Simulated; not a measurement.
# F_i in LiNbF₆ by PBEsol and r²SCAN

An F interstitial, placed in a void with 6 neighbours (F_i) in LiNbF₆ (R3̄), in a supercell of 64 atoms, run with PBEsol and with r²SCAN, both on PBEsol geometries, the first with 2 × 2 × 2 k-points, the second with 1 × 1 × 1 k-points. Chemical potentials are those of the pure elements in each functional. For F this is the F-rich limit, where the defect costs the least; other conditions shift all charge states alike. Each panel has its own valence edge at zero. The table lists the levels that lie inside the gap in both.

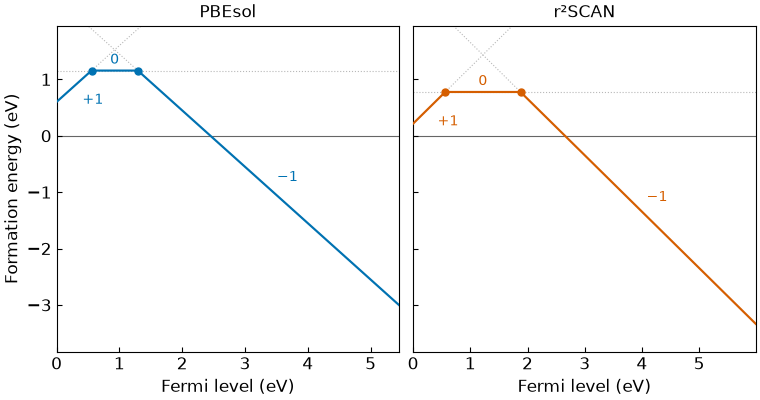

| level above the valence edge (eV) | PBEsol | r²SCAN |
| --- | --- | --- |
| ε(+1/0) | 0.56 | 0.56 |
| ε(0/−1) | 1.29 | 1.88 |
| gap | 5.46 | 5.99 |

The gap opens from 5.46 eV in PBEsol to 5.99 eV in r²SCAN. Through the gap the lowest state goes +1 → 0 → −1 in both. Of the levels inside both gaps, counted from each one's valence edge, ε(0/−1) moves the most, up by 0.58 eV. Under these conditions the neutral defect costs 1.16 eV in PBEsol and 0.78 eV in r²SCAN. The k-points differ too, so differences of a tenth of an eV needn't come from the functional. Charge states from +1 to −1 were run. Only this site was run; in some charge states another one may be lower. Where a line runs below zero the crystal would take up the defect until the Fermi level has moved. Dotted lines continue the other charge states. The host's structure is taken as given; whether LiNbF₆ has it at room conditions isn't tested.

Values given without a source come from calculations.

Measured cost of this study's runs, whether or not they are used above, all on 4 threads of Arm Neoverse V2, shared host:

| run | level | formula | atoms | charge | k-mesh | cutoff | runs | wall time |
| --- | --- | --- | --- | --- | --- | --- | --- | --- |
| relaxation of atoms | PBEsol | Li8Nb8F49 | 65 | -1 to +1 | 1×1×1 | 420 eV | 2 | 95 s to 7 min each |
| relaxation of atoms | PBEsol, spin-polarised | Li8Nb8F49 | 65 | 0 to +1 | 1×1×1 | 420 eV | 2 | 6 to 7.9 min each |
| relaxation of atoms | PBEsol | LiNbF6 | 64 | 0 | 1×1×1 | 420 eV | 1 | 12 s |
| SCF and bands | PBEsol | LiNbF6 | 8 | 0 | 6×6×6 | 420 eV | 2 | 6.8 to 7.2 s each |
| SCF, from a saved state | PBEsol | Li8Nb8F49 | 65 | -1 to +1 | 2×2×2 | 420 eV | 2 | 73 s each |
| SCF, from a saved state | PBEsol, spin-polarised | Li8Nb8F49 | 65 | 0 | 2×2×2 | 420 eV | 3 | 3.5 to 6.5 min each |
| SCF and fields at the nuclei, from a saved state | PBEsol, spin-polarised | Li8Nb8F49 | 65 | 0 to +1 | 2×2×2 | 420 eV | 2 | 2.1 min each |
| SCF | PBEsol | LiNbF6 | 64 | 0 | 2×2×2 | 420 eV | 1 | 17 s |
| place-levels (post-processing) | PBEsol | Li8Nb8F49 | 65 | 0 | – | – | 1 | 0.43 s |
| SCF | r2SCAN | Li8Nb8F49 | 65 | -1 to +1 | 1×1×1 | 500 eV | 2 | 35 to 37 s each |
| SCF and fields at the nuclei | r2SCAN, spin-polarised | Li8Nb8F49 | 65 | 0 to +1 | 1×1×1 | 500 eV | 2 | 2 to 3.4 min each |
| SCF and bands | r2SCAN | LiNbF6 | 8 | 0 | 2×2×2 | 500 eV | 1 | 8.1 s |
| place-levels (post-processing) | r2SCAN | Li8Nb8F49 | 65 | 0 | – | – | 1 | 0.21 s |

Each time is that of one step. Some steps read the files of earlier runs, which need not all be listed here.
